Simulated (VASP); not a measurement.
# Atomic motion in the optical modes of KTaO₃

KTaO₃, cubic, space group Pm3̄m (No. 221). Drawn are two of the zone-centre modes. The arrows give direction and relative size of each atom's displacement. Modes computed with PBEsol in VASP (6 × 6 × 6 k-points), at the computed lattice constants.

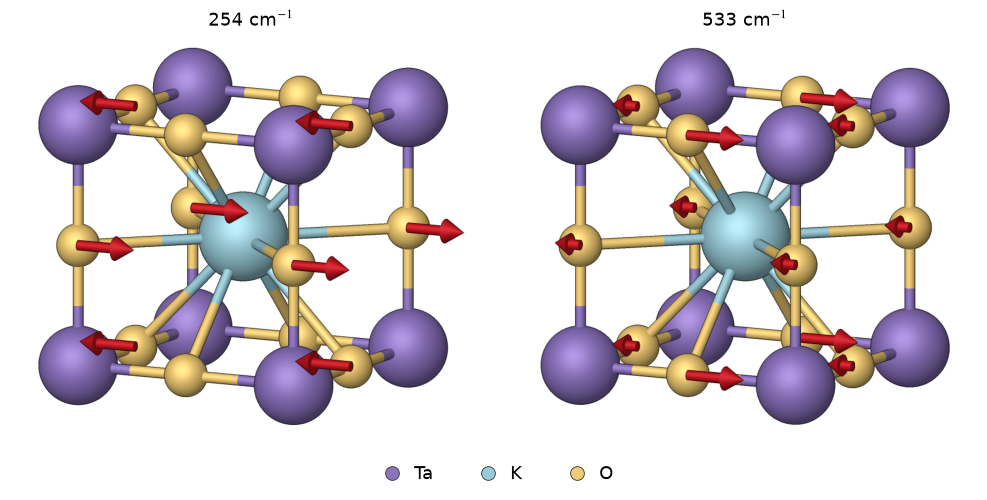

The mode at 254 cm⁻¹ is threefold, so the motion can also point elsewhere; in it the Ta atom and the K atom stay at rest and the O atoms move. It absorbs no infrared light. The mode at 533 cm⁻¹ is threefold, so the motion can also point elsewhere; in it the Ta atom and the K atom stay at rest and the O atoms move. It absorbs infrared light. For polar vibrations these are the transverse frequencies; the longitudinal partner, which the crystal's own electric field lifts, lies higher.

The lowest polar modes of KTaO₃ at the zone centre depend strongly on volume, functional and k-points, so their values here are no measure of the real ones.

Run time: 4.2 min on 4 MPI ranks of AMD EPYC 9R14 (Zen 4), shared host (VASP, DFPT phonons and dielectric response, PBEsol, KTaO3, 5 atoms, k-mesh 6×6×6, cutoff 520 eV).
